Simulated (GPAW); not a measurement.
# The Pd L₃ edge of CuPd beside the emission into the same level

CuPd, cubic, space group Pm3̄m (No. 221), with a = 2.988 Å. Nearest to the absorbing atom are eight Cu at 2.59 Å and six Pd at 2.99 Å. The Pd L₃ edge was computed with LDA in GPAW, from dipole transitions into the empty bands. The core level stays filled, so the final states are those of the ground state. Each line is drawn as a Gaussian of 2.25 eV full width that widens to 3.5 eV at 25 eV.

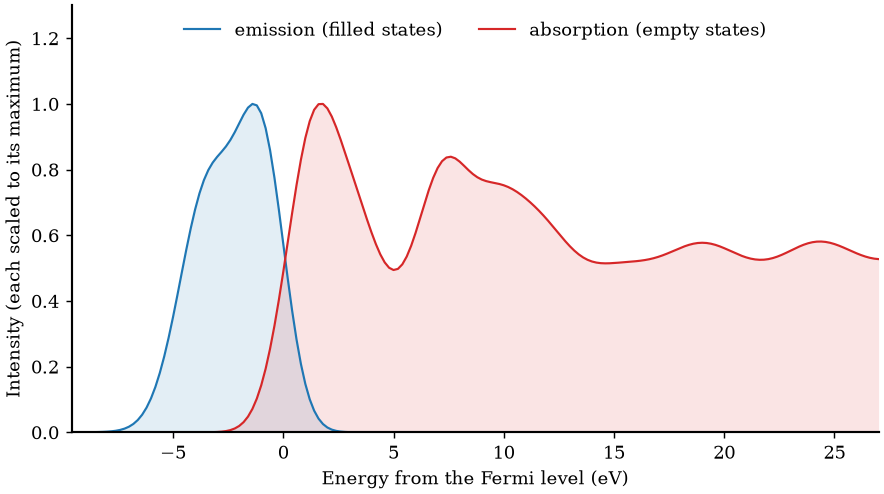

The emission is strongest 1.4 eV below the Fermi level, the absorption 1.7 eV above it. There is no gap on the mesh used, so the filled and empty parts meet. Both parts show the d and s character at the Pd atom: emission that of the filled bands, absorption that of the empty ones. Such bands belong to the neighbours as well. The L₂ edge, which follows at higher energy, isn't included. The missing core hole would change the absorption, in the first few eV most of all.

What the underlying runs cost (GPAW, LDA, CuPd, 2 atoms, cutoff 430 eV), all on 4 MPI ranks of Arm Neoverse V2, shared host:

| run | k-mesh | spectrum's k-mesh | empty bands | wall time |
| --- | --- | --- | --- | --- |
| SCF | 8×8×8 | – | – | 5.6 s |
| core-level spectrum | 11×11×11 | 9×9×9 | 24 | 9.9 s |
